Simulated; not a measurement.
# SiO₂: does the functional matter for S of electrons?

SiO₂ in the orthorhombic space group I2₁2₁2₁, with a = 4.207 Å, b = 4.617 Å and c = 15.376 Å. The same cell, computed in the unnamed code with PBEsol and r²SCAN; rigid bands, constant relaxation time.

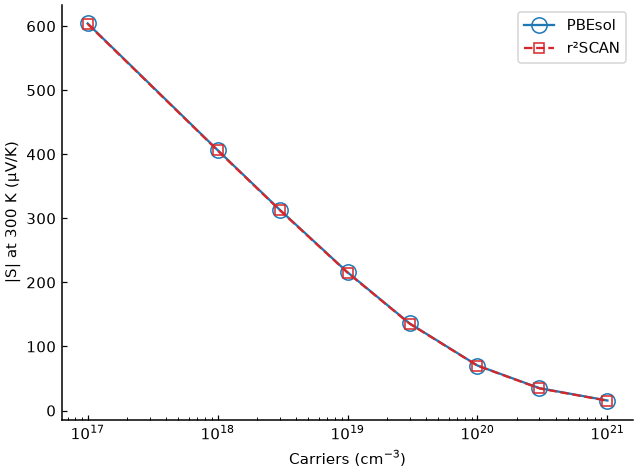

| functional | gap (eV) | |S| at 10²⁰ cm⁻³ (µV/K) |
| --- | --- | --- |
| PBEsol | 5.29 | 70 |
| r²SCAN | 6.10 | 70 |

The gap ranges from 5.29 to 6.10 eV, but |S| of electrons at 10²⁰ cm⁻³ differs by less than 1 µV/K: with one kind of carrier S depends on the shape of its own band edge, not on the gap. A crystal with so wide a gap can hardly be doped like this; the curves show what its bands alone would give. This is not the usual form of SiO₂, which has the space group P3₁21.

Wall times in the study that this comes from, which may hold more runs than are used here (unnamed code, SiO2, 12 atoms, k-mesh 6×6×6, cutoff 600 eV), all on 4 threads of Arm Neoverse V1, shared host:

| run | level | dense mesh | runs | wall time |
| --- | --- | --- | --- | --- |
| SCF | PBEsol | – | 1 | 12 s |
| cell relaxation | PBEsol | – | 2 | 47 to 74 s each |
| SCF, dense-mesh levels and bands, from a saved state | PBEsol | 8×8×8 | 1 | 56 s |
| SCF and states at listed k-points, from a saved state | PBEsol | – | 2 | 18 to 65 s each |
| SCF | r2SCAN | – | 1 | 26 s |
| SCF, dense-mesh levels and bands, from a saved state | r2SCAN | 8×8×8 | 1 | 78 s |
| SCF and states at listed k-points, from a saved state | r2SCAN | – | 3 | 28 to 91 s each |

Each time is that of one step. Some steps read the files of earlier runs, which need not all be listed here.
